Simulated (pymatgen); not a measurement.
# X-ray and neutron powder patterns of VS₂

VS₂ (space group P6₃/mmc, No. 194), with a = 3.188 Å and c = 12.632 Å (computed by DFT). The two patterns below are simulations from the same structure, for X-rays of 1.39222 Å and neutrons of 2.0775 Å (without magnetic scattering). The axis Q = 4π sin θ/λ doesn’t depend on the wavelength, so lines of the same planes stand at the same place.

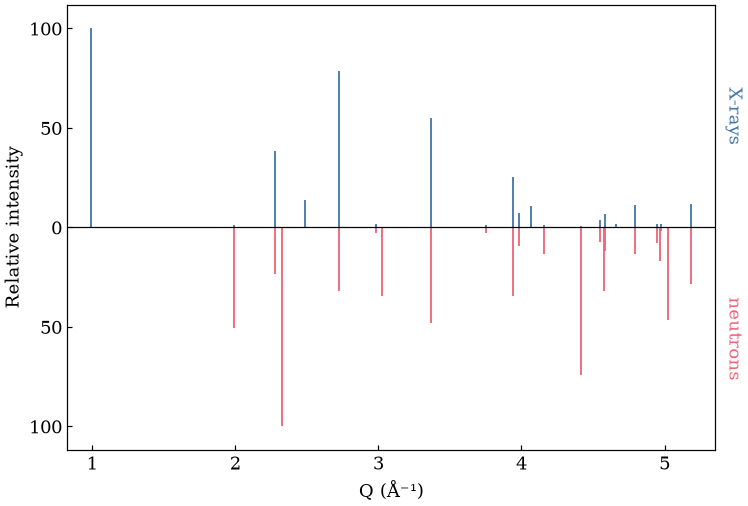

In the range that both cover, (002) (d = 6.316 Å) is the strongest line with X-rays and (101) (d = 2.697 Å) with neutrons. (114) goes from 1 % with X-rays to 74 % with neutrons. (103) goes from 79 % with X-rays to 32 % with neutrons. X-rays scatter from electrons, so V with 23 of them outweighs S with 16, and the atoms' scattering falls off towards high Q. Neutrons scatter from nuclei, without such a fall-off, and with scattering lengths that have nothing to do with the number of electrons: −0.4 fm for V and 2.8 fm for S. The negative sign of V means a phase opposite to that of the other nuclei. The X-ray pattern was computed with the atoms at rest, the neutron pattern with B factors of 0.7 to 0.8 Å². Both patterns are scaled to their strongest line in the range shown; lines under about 0.5 % are missing. Whether VS₂ takes this structure at room conditions isn't tested here.

Measured cost of the runs behind these results (pymatgen, VS2), all on 1 thread of Arm Neoverse V1, shared host:

| run | wall time |
| --- | --- |
| X-ray powder pattern | 1.5 s |
| neutron powder pattern | 1.5 s |
